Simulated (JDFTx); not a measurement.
# Wannier calculation, with input and output: HfPbO₃

System: HfPbO₃ (Pm-3m, 5 atoms in the cell).
Method: Kohn-Sham DFT of a periodic cell, PBE with D2, DFT+U, PseudoDojo-SR-PBE-0.5-standard + PseudoDojo-SR-PBE-0.4.1-standard, no spin polarisation (JDFTx 1.7.0 (patched build)).

The structure derives from a Materials Project entry.

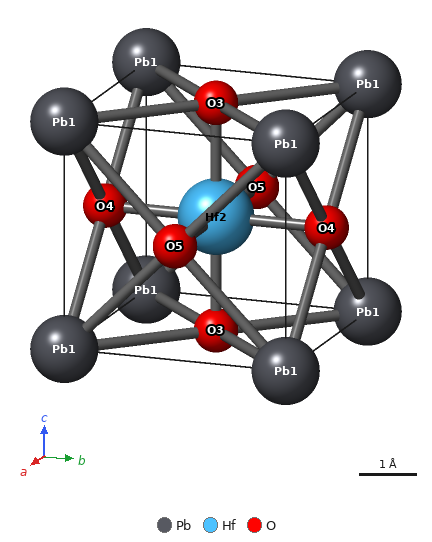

Fig. 1: The input geometry (ball-and-stick view of the cell of the calculation, seen slightly off an axis; atoms are numbered from 1 in the order of the input).

**Input**
```
lattice Cubic 7.8527210061
coords-type Lattice
ion Pb     0.0000000000     0.0000000000     0.0000000000 1
ion Hf     0.5000000000     0.5000000000     0.5000000000 1
ion O      0.5000000000     0.5000000000     0.0000000000 1
ion O      0.5000000000     0.0000000000     0.5000000000 1
ion O      0.0000000000     0.5000000000     0.5000000000 1

ion-species pseudo/Pb.upf
ion-species pseudo/Hf.upf
ion-species pseudo/O.upf
elec-cutoff 42 336
elec-ex-corr gga-PBE
van-der-waals
kpoint-folding 5 5 5
elec-smearing Fermi 0.0018374661
elec-n-bands 30
add-U Hf d 0.194771
forces-output-coords Cartesian

wannier-initial-state run.$VAR
wannier-dump-name wannier.$VAR
wannier localizationMeasure FiniteDifference bStart 13 saveWfnsRealSpace no
wannier-minimize nIterations 1000 energyDiffThreshold 1e-6
wannier-center Gaussian 0.5203 0.5433 0.0355 1.2
wannier-center Gaussian 0.5566 0.0754 0.5878 1.2
wannier-center Gaussian 0.0905 0.5702 0.5363 1.2
wannier-center Gaussian 0.5569 0.3973 -0.0607 1.2
wannier-center Gaussian 0.5749 -0.0164 0.4659 1.2
wannier-center Gaussian 0.0447 0.4389 0.4802 1.2
wannier-center Gaussian 0.4496 0.5403 -0.0282 1.2
wannier-center Gaussian 0.4396 0.0798 0.4150 1.2
wannier-center Gaussian -0.0548 0.5823 0.4228 1.2
```

Launch command:
```bash
wannier -c 1 -i wannier.in -o wannier.out
```

**Log**
```
*************** JDFTx 1.7.0 (patched build) ***************

Input parsed successfully to the following command list (including defaults):
[... the input with its defaults ...]

---------- Setting up symmetries ----------

Found 48 point-group symmetries of the bravais lattice
Found 48 space-group symmetries with basis
Applied RMS atom displacement 0 bohrs to make symmetries exact.

---------- Initializing the Grid ----------
R =
[      7.85272            0            0  ]
[            0      7.85272            0  ]
[            0            0      7.85272  ]
unit cell volume = 484.24
G =
[   0.800128          0          0  ]
[          0   0.800128          0  ]
[          0          0   0.800128  ]
Minimum fftbox size, Smin = [  68  68  68  ]
Chosen fftbox size, S = [  70  70  70  ]

---------- Initializing tighter grid for wavefunction operations ----------
R =
[      7.85272            0            0  ]
[            0      7.85272            0  ]
[            0            0      7.85272  ]
unit cell volume = 484.24
G =
[   0.800128          0          0  ]
[          0   0.800128          0  ]
[          0          0   0.800128  ]
Minimum fftbox size, Smin = [  48  48  48  ]
Chosen fftbox size, S = [  48  48  48  ]

---------- Exchange Correlation functional ----------
Initalized PBE GGA exchange.
Initalized PBE GGA correlation.

---------- Setting up pseudopotentials ----------
Width of ionic core gaussian charges (only for fluid interactions / plotting) set to 0

Reading pseudopotential file 'pseudo/Pb.upf':
  'Pb' pseudopotential, 'PBE' functional
  Generated using ONCVPSP code by D. R. Hamann
  14 valence electrons, 3 orbitals, 6 projectors, 1001 radial grid points, with lMax = 2
    5D    l: 2   occupation: 10.0   eigenvalue: -0.778248
    6S    l: 0   occupation:  2.0   eigenvalue: -0.442471
    6P    l: 1   occupation:  2.0   eigenvalue: -0.128539
  Core radius for overlap checks: 2.30 bohrs.

Reading pseudopotential file 'pseudo/Hf.upf':
  'Hf' pseudopotential, 'PBE' functional
  Generated using ONCVPSP code by D. R. Hamann
  12 valence electrons, 4 orbitals, 8 projectors, 1001 radial grid points, with lMax = 3
    5S    l: 0   occupation:  2.0   eigenvalue: -2.462799
    5P    l: 1   occupation:  6.0   eigenvalue: -1.307320
    5D    l: 2   occupation:  2.0   eigenvalue: -0.098817
    6S    l: 0   occupation:  2.0   eigenvalue: -0.187732
  Core radius for overlap checks: 2.38 bohrs.

Reading pseudopotential file 'pseudo/O.upf':
  'O' pseudopotential, 'PBE' functional
  Generated using ONCVPSP code by D. R. Hamann
  6 valence electrons, 2 orbitals, 5 projectors, 936 radial grid points, with lMax = 2
    2S    l: 0   occupation:  2.0   eigenvalue: -0.880572
    2P    l: 1   occupation:  4.0   eigenvalue: -0.331869
  Core radius for overlap checks: 1.39 bohrs.

Initialized 3 species with 5 total atoms.

Folded 1 k-points by 5x5x5 to 125 k-points.

---------- Setting up k-points, bands, fillings ----------
Reduced to 10 k-points under symmetry.
Computing the number of bands and number of electrons
Reading initial fillings from 'run.fillings'.
nElectrons:  44.000000   nBands: 30   nStates: 10

----- Setting up reduced wavefunction bases (one per k-point) -----
average nbasis = 6289.976 , ideal nbasis = 6295.474

Initializing DFT-D2 calculator:
	Pb:  C6:  881.14 Eh-a0^6  R0: 3.432 a0 (WARNING: beyond Grimme's data set)
	Hf:  C6:  815.23 Eh-a0^6  R0: 3.326 a0 (WARNING: beyond Grimme's data set)
	 O:  C6:   12.14 Eh-a0^6  R0: 2.536 a0

---------- Setting up ewald sum ----------
Optimum gaussian width for ewald sums = 2.395715 bohr.
Real space sum over 729 unit cells with max indices [  4  4  4  ]
Reciprocal space sum over 2197 terms with max indices [  6  6  6  ]

---------- Allocating electronic variables ----------
Reading eigenvalues from 'run.eigenvals'.
Initializing wave functions:  reading from 'run.wfns'

----- Initializing Supercell corresponding to k-point mesh -----
Lattice vector linear combinations in supercell:
[   5   0   0  ]
[   0   5   0  ]
[   0   0   5  ]
Supercell lattice vectors:
[  39.2636  0  0  ]
[  0  39.2636  0  ]
[  0  0  39.2636  ]

---------- Initializing Wannier Function solver ----------

---------- Initializing supercell grid for Wannier functions ----------
Setting up finite difference formula on k-mesh ... found a 6 neighbour formula.
nbasis = 7809 for k = [   0.000   0.000   0.000  ]

Computing initial overlaps ... done.
WannierMinimize: Iter:   0  Omega:  6.632095251796183e+01  |grad|_K:  4.262e+00
WannierMinimize: Iter:   1  Omega:  5.666957902638706e+01  |grad|_K:  2.252e+00  alpha:  1.000e+00  linmin: -8.735e-02
WannierMinimize: Iter:   2  Omega:  5.558638780701935e+01  |grad|_K:  1.150e+00  alpha:  4.823e-01  linmin: -1.413e-04
WannierMinimize: Iter:   3  Omega:  5.535185765389777e+01  |grad|_K:  5.608e-01  alpha:  1.000e+00  linmin: -1.199e-01
WannierMinimize: Iter:   4  Omega:  5.529236493231636e+01  |grad|_K:  3.277e-01  alpha:  1.000e+00  linmin: -2.139e-01
WannierMinimize: Iter:   5  Omega:  5.526516008135804e+01  |grad|_K:  2.271e-01  alpha:  1.000e+00  linmin: -4.189e-01
WannierMinimize: Iter:   6  Omega:  5.524461377220653e+01  |grad|_K:  1.954e-01  alpha:  1.000e+00  linmin: -7.363e-02
WannierMinimize: Iter:   7  Omega:  5.523745402702853e+01  |grad|_K:  1.938e-01  alpha:  1.000e+00  linmin:  2.294e-01
WannierMinimize: Iter:   8  Omega:  5.523361486165868e+01  |grad|_K:  6.071e-02  alpha:  1.000e+00  linmin: -3.780e-01
WannierMinimize: Iter:   9  Omega:  5.523296305596570e+01  |grad|_K:  3.417e-02  alpha:  1.000e+00  linmin: -5.500e-01
[... 167 further cycles ...]
WannierMinimize: Iter: 177  Omega:  5.499664482899686e+01  |grad|_K:  6.721e-03  alpha:  1.000e+00  linmin: -4.137e-02
WannierMinimize: Iter: 178  Omega:  5.499662697003868e+01  |grad|_K:  5.495e-03  alpha:  1.000e+00  linmin: -3.225e-02
WannierMinimize: Iter: 179  Omega:  5.499661477138461e+01  |grad|_K:  5.606e-03  alpha:  1.000e+00  linmin: -2.179e-02
WannierMinimize: Iter: 180  Omega:  5.499660601190718e+01  |grad|_K:  6.225e-03  alpha:  1.000e+00  linmin: -9.173e-04
WannierMinimize: Iter: 181  Omega:  5.499660364045994e+01  |grad|_K:  4.958e-03  alpha:  1.000e+00  linmin:  4.023e-02
WannierMinimize: Iter: 182  Omega:  5.499660099311249e+01  |grad|_K:  1.438e-03  alpha:  1.000e+00  linmin: -1.932e-02
WannierMinimize: Iter: 183  Omega:  5.499660046774323e+01  |grad|_K:  1.183e-03  alpha:  1.000e+00  linmin: -8.454e-02
WannierMinimize: Iter: 184  Omega:  5.499659927570649e+01  |grad|_K:  1.310e-03  alpha:  1.000e+00  linmin: -9.080e-02
WannierMinimize: Iter: 185  Omega:  5.499659910265107e+01  |grad|_K:  3.353e-03  alpha:  1.000e+00  linmin:  5.524e-02
WannierMinimize: Iter: 186  Omega:  5.499659814480189e+01  |grad|_K:  1.259e-03  alpha:  1.000e+00  linmin: -1.130e-01
WannierMinimize: Converged (|Delta Omega|<1.000000e-06 for 2 iters).

Optimum spread:
	Omega:  5.499659814480189e+01
	OmegaI: 5.332290316500942e+01

Centers in lattice coords:
	[ 0.5 0.499999 -2.61922e-07 ] spread: 7.02492 bohr^2
	[ 0.500001 5.26183e-07 0.5 ] spread: 7.02479 bohr^2
	[ -1.45847e-07 0.5 0.5 ] spread: 4.28265 bohr^2
	[ 0.499999 0.5 3.11939e-08 ] spread: 7.02468 bohr^2
	[ 0.5 3.19494e-07 0.5 ] spread: 7.02475 bohr^2
	[ 6.07093e-07 0.500001 0.5 ] spread: 7.02495 bohr^2
	[ 0.5 0.5 2.55638e-07 ] spread: 4.28259 bohr^2
	[ 0.5 -2.25328e-07 0.5 ] spread: 4.28259 bohr^2
	[ -2.21679e-07 0.499999 0.5 ] spread: 7.02468 bohr^2
Dumping 'wannier.mlwfH' ... done. Relative discarded imaginary part: 4.061751e-09
Done!
```

**Key numbers**

| quantity | value |
| --- | --- |
| outcome | converged |
| space group (tolerance 0.01 Å) | Pm-3m (221) |
| hardware | 1 thread of Arm Neoverse V1, 24 GiB of memory available, shared host |
| wall time | 5.1 s |
| peak memory | 0.09 GiB |

**Notes**

Points of doubt noted for this run: coarse mesh; may be a local minimum. Spin–orbit coupling is left out, which matters for Hf and Pb.
